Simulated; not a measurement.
# The crystal structure of Al₅HO₈

Al₅HO₈ in the hexagonal space group P6₃mc, a = 5.593 Å and c = 8.756 Å. Cell and atoms were relaxed with PBEsol.

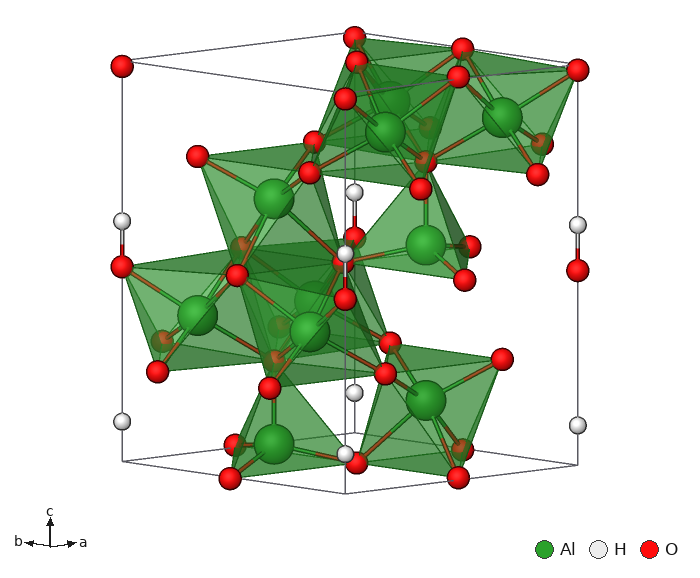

The Al atoms sit inside the shaded polyhedra. The frame is the conventional cell. Atoms beyond the cell are drawn where they complete the neighbours of those inside.

Of the 10 Al atoms in the cell, 8 have six O neighbours, 1.84–2.02 Å away, at the corners of a distorted octahedron. The other 2 have four O neighbours, 1.80–1.82 Å away, at the corners of a distorted tetrahedron. Each H has one O neighbour, 1.00 Å away. Taken together, the bonds run through the whole crystal in three dimensions.

With 2 formula units in a cell of 237.2 Å³ the density is 3.69 g/cm³. The structure is taken as given: this run doesn't tell whether it is the form that the compound takes at room conditions.

Cost of the run (cell relaxation, PBEsol, Al5HO8, 28 atoms, k-mesh 6×6×3, cutoff 420 eV): 32 s of wall time on 4 threads of Intel Xeon Platinum 8488C (Sapphire Rapids), shared host.
